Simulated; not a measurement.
## TiO2 (Anatase, I4_1/amd): energy less the reference against strain, fitted and tested on a withheld row

System: TiO2 (Anatase, I4_1/amd), 4 O and 2 Ti in the cell. From the study “TiO2 (Anatase, I4_1/amd): modes against biaxial strain in the (001) plane, that of a and b”.

Method: DFT PBEsol, scalar-relativistic, plane waves, PAW; PAW set soft_1. Settings shared by all rows: cutoff 420 eV. The PAW files were made for PBE; the program adapts parts of them to the functional of the run, but their partial waves stay those of PBE, an approximation that was not tested in this session. Only the zone centre was solved, so an instability at another wavevector cannot show here.

Stress is positive in compression; energies are extrapolated to zero smearing, and E0 is that at rest; the axis is the normal of the plane; imaginary frequencies occur in the series; the edges not held and the atoms are relaxed in each cell.

The table, with one value held back:

```csv
strain (%),energy less the reference (meV/atom)
-4,30.84
-3,17.37
-2,7.77
-1,1.95
0,0.00
1,2.00
2,8.09
3,18.30
4,?
```

Choose a law, fit it, and give the withheld energy less the reference (strain = 4 %).

**Law.** Counted from rest, the energy starts with the square of the strain, and a cubic term holds the first anharmonic part. In symbols, E = c2 x² + c3 x³, x in %, with energy less the reference in meV/atom.

**Fit.** Least squares on 7 rows gives c2 = 1.9859 and c3 = 0.015398.

```csv
strain (%),computed,fit,computed − fit
-4,30.84,30.789,0.051
-3,17.37,17.457,-0.087
-2,7.77,7.820,-0.050
-1,1.95,1.971,-0.021
1,2.00,2.001,-0.001
2,8.09,8.067,0.023
3,18.30,18.289,0.011
```

The cubic term is positive, so stretching costs more than compression of the same size.

**Prediction.** At strain = 4 % the law predicts 32.760 meV/atom. The computed value is 32.55 meV/atom, 0.210 below the prediction. The row lies beyond the fitted rows, so this is an extrapolation. The miss is 4.7 times the rms residual of the fit, 0.045.

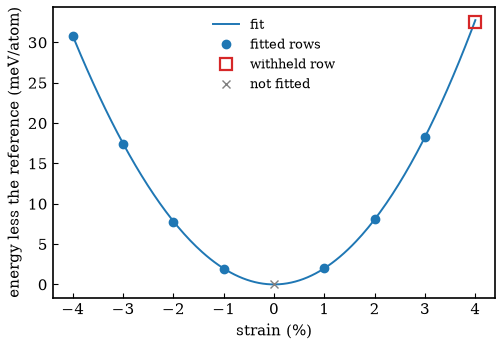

The rows, the fitted law and the withheld row.

Wall times in the study that this comes from, which may hold more runs than are used here (PBEsol, TiO2, 6 atoms, cutoff 420 eV), all on 4 threads of Arm Neoverse V1, shared host:

| run | k-mesh | runs | wall time |
| --- | --- | --- | --- |
| cell relaxation | 10×10×10 | 1 | 18 s |
| cell relaxation | 12×12×12 | 9 | 28 to 47 s each |
| DFPT phonons | 12×12×12 | 9 | 9.4 to 11 min each |

[Logs are printed without paths, hosts, clocks, repeated set-up lines and the standing remarks that a program may print on its own settings, such as how far it seeks lower states.]

[Hosts, paths, dates, database ids (printed as entryN), source tags and the programs' standing remarks are cut or masked in the printed files.]
